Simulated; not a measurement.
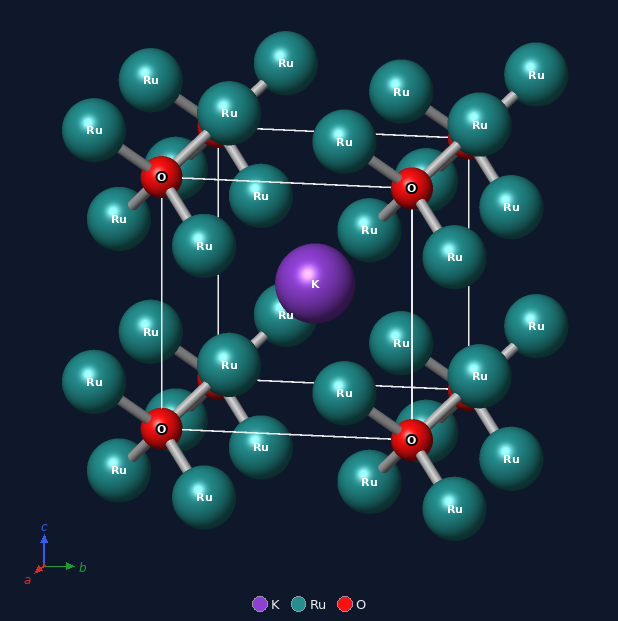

Structure drawing (ball-and-stick), viewed slightly off an axis. The edges of the conventional unit cell are marked. Finite groups of bonded atoms are drawn whole. Cell: a = 4.79 Å, b = 4.79 Å, c = 4.79 Å, α = 90.00°, β = 90.00°, γ = 90.00°.

Its origin is a structure type filled with these elements by a generator (whether the compound takes this form wasn't checked). Earlier steps of the study, as a rule a relaxation of our own, may have changed the cell and positions, so they can lie some per cent off the listed ones. A calculation with the program used it as input.

Give a description of the structure.

This is KRu4O. The space group is P-43m (No. 215); the lattice is primitive cubic. One cell contains 1 K, 4 Ru, 1 O, 6 atoms in all. Around each Ru lies one O at about 1.8 Å. About every O there are four Ru in a tetrahedral arrangement at about 1.8 Å. Not all metal-metal contacts are counted. The bonds build separate Ru4O groups; K atoms get no bond from the drawing's distance rule.

Results below were computed with DFT PBE, scalar-relativistic, plane waves, PAW; the settings were a cutoff energy of 420 eV, 8×8×8 k-mesh, Gaussian smearing of 0.1 eV, no spin polarisation.

How large a gap does the method give, if there is one?

A metal: bands cross the Fermi level.

How are the electrons shared out in a Bader analysis?

K +0.33 e; Ru +0.14 e; O -0.88 e.

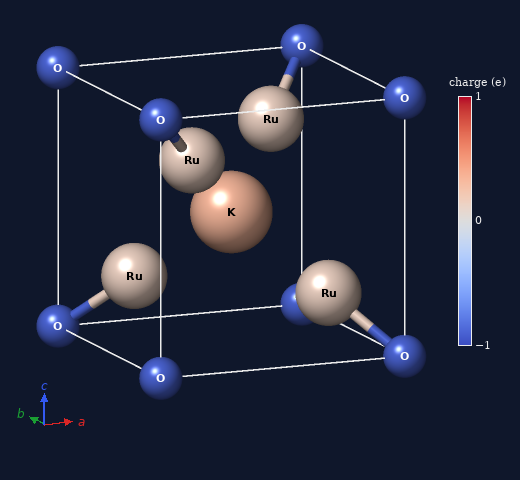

The atoms coloured by those charges. The run's cell of 6 atoms is drawn.

Can this geometry be taken as optimised?

Yes. The largest force is 0.01 eV/Å. The pressure is 0.0 GPa, close to zero.

Run time: the PBE single point behind this (6 atoms in its input) needed 4.6 min on one thread of Intel Xeon at 2.5 GHz (Skylake/Cascade Lake), with a peak memory of 0.59 GiB. The command was `dft run input.yaml --threads 1 --pin off --max-ram 2560MiB --backend cpu --events-out ev --progress --plain --runs-dir out`. The host was shared with other jobs. The program was a development build.
